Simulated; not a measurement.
# SiN₂H₃ (doublet): relaxing a cheap start

Where does this start of SiN₂H₃ (doublet) end when it is relaxed?

Computed with an electronic-structure code, Gaussian basis. Level: UKS PBE0/def2-SVP.

## 1. Starting geometry

6 atoms, charge 0, spin multiplicity 2.

Atoms are counted from 1 here; the program's logs count them from 0.

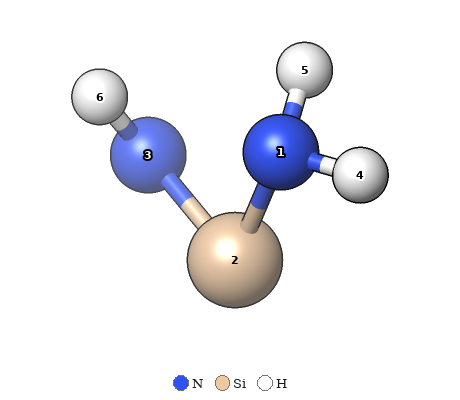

As it starts; nitrogen blue, silicon light orange, hydrogen white; atoms are numbered from 1 in the order of the file.

The start is a generated structure. Sticks and bond lists go by distance. 

## 2. The run

in.yaml

```yaml
crystal:
  periodic: [false, false, false]
  atoms:
    - {symbol: N, position_ang: [-0.975700, 0.417800, -0.503900]}
    - {symbol: Si, position_ang: [-0.197000, -1.008800, -0.410700]}
    - {symbol: N, position_ang: [0.998300, -0.353600, 0.543700]}
    - {symbol: H, position_ang: [-1.932500, 0.321000, -0.735500]}
    - {symbol: H, position_ang: [-1.011800, 0.884600, 0.391100]}
    - {symbol: H, position_ang: [1.270600, 0.576400, 0.178300]}
basis:
  gaussian: {orbitals: def2-SVP}
magnetization: {spin_polarized: true, initial_magnetization: 1}
hamiltonian: {xc: pbe0}
relax: {f_tol: 0.01, max_steps: 150}
```

Run with:

```sh
$ dft run in.yaml --threads 1 --pin off --events-out ev --progress --plain --max-ram 24576MiB --backend cuda --devices 0, --max-vram 18GiB
```

Standard output:

```text
Functional definition: PBE0
  name "PBE0"
  cite "Adamo & Barone, J. Chem. Phys. 110, 6158 (1999) doi:10.1063/1.478522"
  cite "Perdew, Burke & Ernzerhof, Phys. Rev. Lett. 77, 3865 (1996) doi:10.1103/PhysRevLett.77.3865"
  parent pbe
  parameter a = 0.25
  parameter kappa = 0.804
  parameter beta = 0.06672455060314922
  exchange = (1 - a)*pbe_x(kappa = kappa, mu = beta*pi^2/3) + a*exact_x
  correlation = pbe_c(beta = beta)
653 factors; integrals over basis functions are off by at most 4.8e-4 eV
mean field evaluation 1: about -10877.4268 eV, gradient 5.5e1 eV
mean field evaluation 2: about -10790.2765 eV, gradient 1.1e2 eV
mean field evaluation 4: about -10891.1603 eV, gradient 9.2e0 eV
mean field evaluation 8: about -10892.3002 eV, gradient 7.1e-1 eV
mean field evaluation 16: about -10892.3236 eV, gradient 1.6e-2 eV
mean field evaluation 32: about -10892.1720 eV, gradient 1.4e0 eV
mean field -10892.32362577 eV, -400.2855101651 hartree, gradient 4.4e-5 eV, S^2 0.769686; 2 other end points of the search recorded, 0 dependent functions left out
the calculation of the forces begins
reference -10892.32364763 eV, -400.2855109684 hartree; 16, 15 occupied and 45, 46 virtual orbitals, 653 factors
relax step   1: F+E_penalty+E_count = -10892.32362577 eV  Δ(F+E_penalty+E_count) = +0.000e0 eV  max|allowed force component| = 4.179e0 eV/Å  Δτ_max = 0.0000 Å  (60 SCF iters, accepted)
these checks for a lower state are left out or cut short: starts, cluster_reference, orbital_swaps, neighbouring_geometries, increment
653 factors; integrals over basis functions are off by at most 5.4e-4 eV
mean field -10892.93457608 eV, -400.3079621748 hartree, gradient 4.6e-5 eV, S^2 0.765123; 0 other end points of the search recorded, 0 dependent functions left out
the calculation of the forces begins
reference -10892.93459820 eV, -400.3079629877 hartree; 16, 15 occupied and 45, 46 virtual orbitals, 653 factors
relax step   2: F+E_penalty+E_count = -10892.93457608 eV  Δ(F+E_penalty+E_count) = -6.110e-1 eV  max|allowed force component| = 1.415e0 eV/Å  Δτ_max = 0.1949 Å  (38 SCF iters, accepted)
these checks for a lower state are left out or cut short: starts, cluster_reference, orbital_swaps, neighbouring_geometries, increment
653 factors; integrals over basis functions are off by at most 5.5e-4 eV
mean field -10893.17777157 eV, -400.3168994443 hartree, gradient 5.5e-5 eV, S^2 0.762183; 0 other end points of the search recorded, 0 dependent functions left out
the calculation of the forces begins
reference -10893.17779418 eV, -400.3169002749 hartree; 16, 15 occupied and 45, 46 virtual orbitals, 653 factors
relax step   3: F+E_penalty+E_count = -10893.17777157 eV  Δ(F+E_penalty+E_count) = -2.432e-1 eV  max|allowed force component| = 7.051e-1 eV/Å  Δτ_max = 0.1999 Å  (41 SCF iters, accepted)
these checks for a lower state are left out or cut short: starts, cluster_reference, orbital_swaps, neighbouring_geometries, increment
653 factors; integrals over basis functions are off by at most 5.3e-4 eV
mean field -10893.30013313 eV, -400.3213961484 hartree, gradient 5.4e-5 eV, S^2 0.764266; 0 other end points of the search recorded, 0 dependent functions left out
the calculation of the forces begins
reference -10893.30015601 eV, -400.3213969894 hartree; 16, 15 occupied and 45, 46 virtual orbitals, 653 factors
relax step   4: F+E_penalty+E_count = -10893.30013313 eV  Δ(F+E_penalty+E_count) = -1.224e-1 eV  max|allowed force component| = 4.798e-1 eV/Å  Δτ_max = 0.2000 Å  (39 SCF iters, accepted)
these checks for a lower state are left out or cut short: starts, cluster_reference, orbital_swaps, neighbouring_geometries, increment
653 factors; integrals over basis functions are off by at most 5.0e-4 eV
mean field evaluation 64: about -10893.3972 eV, gradient 2.4e-5 eV
mean field -10893.39719679 eV, -400.3249631723 hartree, gradient 2.4e-5 eV, S^2 0.763174; 0 other end points of the search recorded, 0 dependent functions left out
the calculation of the forces begins
reference -10893.39721990 eV, -400.3249640213 hartree; 16, 15 occupied and 45, 46 virtual orbitals, 653 factors
relax step   5: F+E_penalty+E_count = -10893.39719679 eV  Δ(F+E_penalty+E_count) = -9.706e-2 eV  max|allowed force component| = 8.967e-1 eV/Å  Δτ_max = 0.1933 Å  (38 SCF iters, accepted)
these checks for a lower state are left out or cut short: starts, cluster_reference, orbital_swaps, neighbouring_geometries, increment
653 factors; integrals over basis functions are off by at most 4.9e-4 eV
mean field -10893.51334755 eV, -400.3292316339 hartree, gradient 2.7e-5 eV, S^2 0.764444; 0 other end points of the search recorded, 0 dependent functions left out
the calculation of the forces begins
reference -10893.51337047 eV, -400.3292324762 hartree; 16, 15 occupied and 45, 46 virtual orbitals, 653 factors
relax step   6: F+E_penalty+E_count = -10893.51334755 eV  Δ(F+E_penalty+E_count) = -1.162e-1 eV  max|allowed force component| = 7.831e-1 eV/Å  Δτ_max = 0.1993 Å  (42 SCF iters, accepted)
these checks for a lower state are left out or cut short: starts, cluster_reference, orbital_swaps, neighbouring_geometries, increment
653 factors; integrals over basis functions are off by at most 5.5e-4 eV
mean field -10893.64656522 eV, -400.3341272931 hartree, gradient 8.6e-6 eV, S^2 0.763013; 0 other end points of the search recorded, 0 dependent functions left out
the calculation of the forces begins
reference -10893.64658798 eV, -400.3341281294 hartree; 16, 15 occupied and 45, 46 virtual orbitals, 653 factors
relax step   7: F+E_penalty+E_count = -10893.64656522 eV  Δ(F+E_penalty+E_count) = -1.332e-1 eV  max|allowed force component| = 7.537e-1 eV/Å  Δτ_max = 0.1985 Å  (42 SCF iters, accepted)
these checks for a lower state are left out or cut short: starts, cluster_reference, orbital_swaps, neighbouring_geometries, increment
653 factors; integrals over basis functions are off by at most 5.4e-4 eV
mean field -10893.66513530 eV, -400.3348097307 hartree, gradient 1.0e-5 eV, S^2 0.758608; 0 other end points of the search recorded, 0 dependent functions left out
the calculation of the forces begins
reference -10893.66515815 eV, -400.3348105705 hartree; 16, 15 occupied and 45, 46 virtual orbitals, 653 factors
relax step   8: F+E_penalty+E_count = -10893.66513530 eV  Δ(F+E_penalty+E_count) = -1.857e-2 eV  max|allowed force component| = 6.435e-1 eV/Å  Δτ_max = 0.1991 Å  (41 SCF iters, accepted)
these checks for a lower state are left out or cut short: starts, cluster_reference, orbital_swaps, neighbouring_geometries, increment
653 factors; integrals over basis functions are off by at most 4.4e-4 eV
mean field evaluation 96: about -10893.6286 eV, gradient 1.1e-4 eV
mean field -10893.62856231 eV, -400.3334656982 hartree, gradient 2.3e-5 eV, S^2 0.761992; 0 other end points of the search recorded, 0 dependent functions left out
the calculation of the forces begins
reference -10893.62858486 eV, -400.3334665270 hartree; 16, 15 occupied and 45, 46 virtual orbitals, 653 factors
relax step   9: F+E_penalty+E_count = -10893.62856231 eV  Δ(F+E_penalty+E_count) = +3.657e-2 eV  max|allowed force component| = 7.365e-1 eV/Å  Δτ_max = 0.1999 Å  (45 SCF iters, rejected (line search))
these checks for a lower state are left out or cut short: starts, cluster_reference, orbital_swaps, neighbouring_geometries, increment
653 factors; integrals over basis functions are off by at most 5.2e-4 eV
mean field -10893.71128178 eV, -400.3365055826 hartree, gradient 1.1e-5 eV, S^2 0.760280; 0 other end points of the search recorded, 0 dependent functions left out
the calculation of the forces begins
reference -10893.71130453 eV, -400.3365064188 hartree; 16, 15 occupied and 45, 46 virtual orbitals, 653 factors
relax step  10: F+E_penalty+E_count = -10893.71128178 eV  Δ(F+E_penalty+E_count) = -4.615e-2 eV  max|allowed force component| = 2.493e-1 eV/Å  Δτ_max = 0.0714 Å  (38 SCF iters, accepted)
these checks for a lower state are left out or cut short: starts, cluster_reference, orbital_swaps, neighbouring_geometries, increment
653 factors; integrals over basis functions are off by at most 4.8e-4 eV
mean field -10893.71265540 eV, -400.3365560623 hartree, gradient 2.6e-5 eV, S^2 0.760624; 0 other end points of the search recorded, 0 dependent functions left out
the calculation of the forces begins
reference -10893.71267809 eV, -400.3365568963 hartree; 16, 15 occupied and 45, 46 virtual orbitals, 653 factors
relax step  11: F+E_penalty+E_count = -10893.71265540 eV  Δ(F+E_penalty+E_count) = -1.374e-3 eV  max|allowed force component| = 8.973e-2 eV/Å  Δτ_max = 0.0576 Å  (37 SCF iters, accepted)
these checks for a lower state are left out or cut short: starts, cluster_reference, orbital_swaps, neighbouring_geometries, increment
653 factors; integrals over basis functions are off by at most 5.1e-4 eV
mean field -10893.71169385 eV, -400.3365207260 hartree, gradient 2.2e-5 eV, S^2 0.760755; 0 other end points of the search recorded, 0 dependent functions left out
the calculation of the forces begins
reference -10893.71171660 eV, -400.3365215621 hartree; 16, 15 occupied and 45, 46 virtual orbitals, 653 factors
relax step  12: F+E_penalty+E_count = -10893.71169385 eV  Δ(F+E_penalty+E_count) = +9.615e-4 eV  max|allowed force component| = 1.368e-1 eV/Å  Δτ_max = 0.0469 Å  (39 SCF iters, rejected (line search))
these checks for a lower state are left out or cut short: starts, cluster_reference, orbital_swaps, neighbouring_geometries, increment
653 factors; integrals over basis functions are off by at most 4.8e-4 eV
mean field -10893.71481761 eV, -400.3366355222 hartree, gradient 5.6e-5 eV, S^2 0.760554; 0 other end points of the search recorded, 0 dependent functions left out
the calculation of the forces begins
reference -10893.71484032 eV, -400.3366363566 hartree; 16, 15 occupied and 45, 46 virtual orbitals, 653 factors
relax step  13: F+E_penalty+E_count = -10893.71481761 eV  Δ(F+E_penalty+E_count) = -2.162e-3 eV  max|allowed force component| = 2.944e-2 eV/Å  Δτ_max = 0.0235 Å  (35 SCF iters, accepted)
these checks for a lower state are left out or cut short: starts, cluster_reference, orbital_swaps, neighbouring_geometries, increment
653 factors; integrals over basis functions are off by at most 4.8e-4 eV
mean field evaluation 128: about -10893.7152 eV, gradient 4.7e-2 eV
mean field -10893.71516448 eV, -400.3366482695 hartree, gradient 5.2e-5 eV, S^2 0.760550; 0 other end points of the search recorded, 0 dependent functions left out
the calculation of the forces begins
reference -10893.71518719 eV, -400.3366491040 hartree; 16, 15 occupied and 45, 46 virtual orbitals, 653 factors
relax step  14: F+E_penalty+E_count = -10893.71516448 eV  Δ(F+E_penalty+E_count) = -3.469e-4 eV  max|allowed force component| = 3.090e-3 eV/Å  Δτ_max = 0.0131 Å  (36 SCF iters, accepted)
653 factors; integrals over basis functions are off by at most 4.8e-4 eV
mean field -10893.71516448 eV, -400.3366482695 hartree, gradient 5.2e-5 eV, S^2 0.760550; 3 other end points of the search recorded, 0 dependent functions left out
the calculation of the forces begins
reference -10893.71518719 eV, -400.3366491040 hartree; 16, 15 occupied and 45, 46 virtual orbitals, 653 factors
Total energy: -10893.71518719 eV, -400.3366491040 hartree
Atom 0 at    -1.449565     0.329971    -0.341137 Å, force    -0.003090     0.001100    -0.000084 eV/Å
Atom 1 at     0.022513    -0.524051    -0.491108 Å, force    -0.002255     0.000523    -0.001971 eV/Å
Atom 2 at     1.238227     0.072881     0.400743 Å, force     0.001302    -0.000278     0.000771 eV/Å
Atom 3 at    -2.287058     0.066121    -0.843421 Å, force     0.001335    -0.000075     0.001593 eV/Å
Atom 4 at    -1.568066     1.143825     0.253489 Å, force     0.001879    -0.001814    -0.001521 eV/Å
Atom 5 at     2.195849    -0.251346     0.484434 Å, force     0.000829     0.000545     0.001212 eV/Å
Dipole moment:    -0.348041    -0.003683    -0.124932 e Å
```

Wall time 18 s (1 × NVIDIA H100 80GB HBM3 with 1 thread of AMD EPYC 7R13 (Zen 3), shared host); peak host memory 1.7 GiB.

The steps of the relaxation: (the energy doesn't fall at every step)

| step | energy from step 1 (eV) | largest force component (eV/Å) |
| --- | --- | --- |
| 1 | 0.0000 | 4.1788 |
| 2 | -0.6110 | 1.4148 |
| 3 | -0.8541 | 0.7051 |
| 4 | -0.9765 | 0.4798 |
| 5 | -1.0736 | 0.8967 |
| 6 | -1.1897 | 0.7831 |
| 7 | -1.3229 | 0.7537 |
| 8 | -1.3415 | 0.6435 |
| 9 | -1.3049 | 0.7365 |
| 10 | -1.3877 | 0.2493 |
| 11 | -1.3890 | 0.0897 |
| 12 | -1.3881 | 0.1368 |
| 13 | -1.3912 | 0.0294 |
| 14 | -1.3915 | 0.0031 |

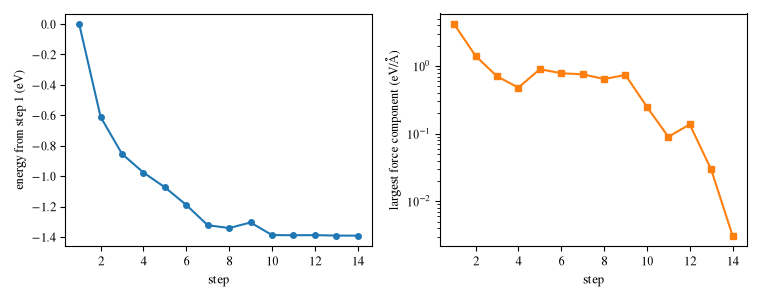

Energy and force, step by step.

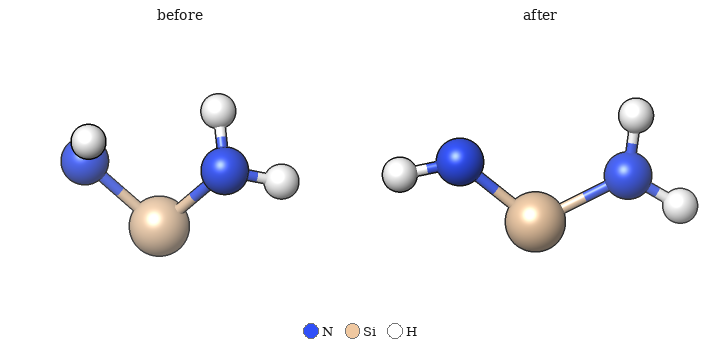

The geometry before (left) and after (right).

Distances of close pairs at the start and the end, largest changes first:

| bond | before (Å) | after (Å) | change (Å) |
| --- | --- | --- | --- |
| N1–Si2 | 1.628 | 1.708 | +0.081 |
| Si2–N3 | 1.664 | 1.622 | -0.042 |
| N1–H4 | 0.989 | 1.012 | +0.022 |
| N3–H6 | 1.036 | 1.014 | -0.021 |
| N1–H5 | 1.010 | 1.015 | +0.005 |

Mulliken charges at the end point, from the report:

| atom | value (e) |
| --- | --- |
| N1 | -0.39 |
| Si2 | 0.36 |
| N3 | -0.41 |
| H4 | 0.15 |
| H5 | 0.16 |
| H6 | 0.14 |

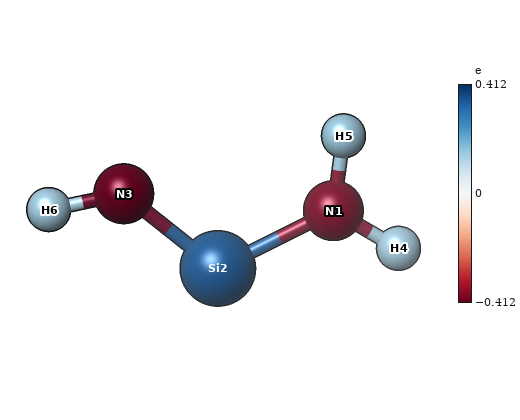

Mulliken charges at the end point, from the report, as colours on the atoms.

At the end: Bond lengths: N1–Si2 1.708 Å, N1–H4 1.012 Å, N1–H5 1.015 Å, Si2–N3 1.622 Å, N3–H6 1.014 Å. Angles: Si2–N1–H4 122.6°, Si2–N1–H5 123.6°, H4–N1–H5 113.8°, N1–Si2–N3 114.4°, Si2–N3–H6 129.4°.

## 3. Results

| quantity | value |
| --- | --- |
| steps | 14 |
| energy gained | 1.392 eV |
| shift from the start (rms) | 0.712 Å |
| total energy | -10893.7152 eV |
| dipole moment | 1.78 D |
| ⟨S²⟩ | 0.761 |

What this shows: The bonds of the start are those of the end. N1–Si2 went from 1.628 to 1.708 Å. No vibrations were run, so this is a stationary point, not a proven minimum, and this spin need not be the ground state's.
